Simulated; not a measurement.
# Ca on the Si site in SiO₂: how the atoms around it move

Ca on the Si site in SiO₂, a crystal with space group P3₁21: charge state −1, in a supercell of 72 atoms whose total spin moment was set to 1 μB. The atoms were relaxed with r²SCAN.

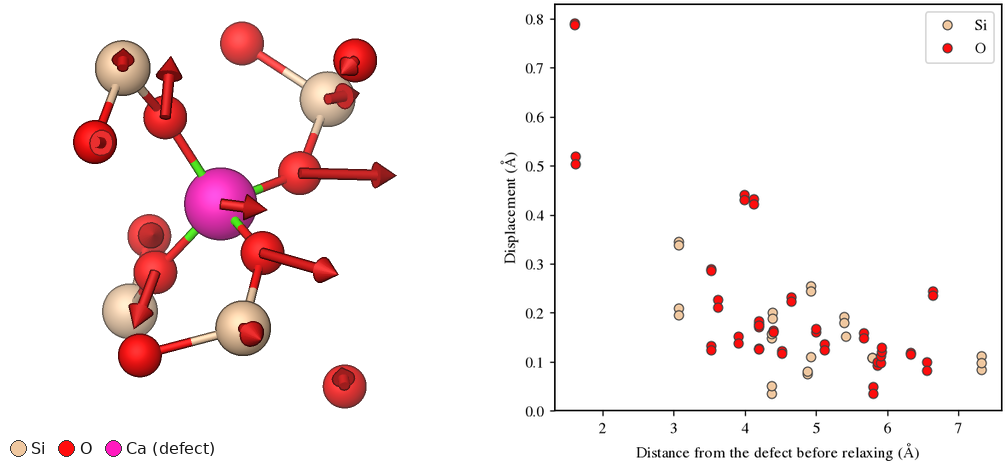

Left: the surroundings of the defect before relaxing, with arrows 2 times as long as the displacements. Right: how far each other atom moves.

The nearest neighbours of the Ca atom are four O. Their distance from it grows from 1.61 to 2.14 Å on average. Ca itself leaves the site's centre by 0.37 Å. The largest displacement of another atom is 0.79 Å; beyond 4.9 Å, half the shortest distance between a defect and its periodic image, no atom moves by more than 0.25 Å.

Run time: 10 min on 4 threads of Arm Neoverse V2, shared host (relaxation of atoms, r2SCAN, spin-polarised, CaSi23O48, 72 atoms, charge -1, k-mesh 1×1×1, cutoff 500 eV).
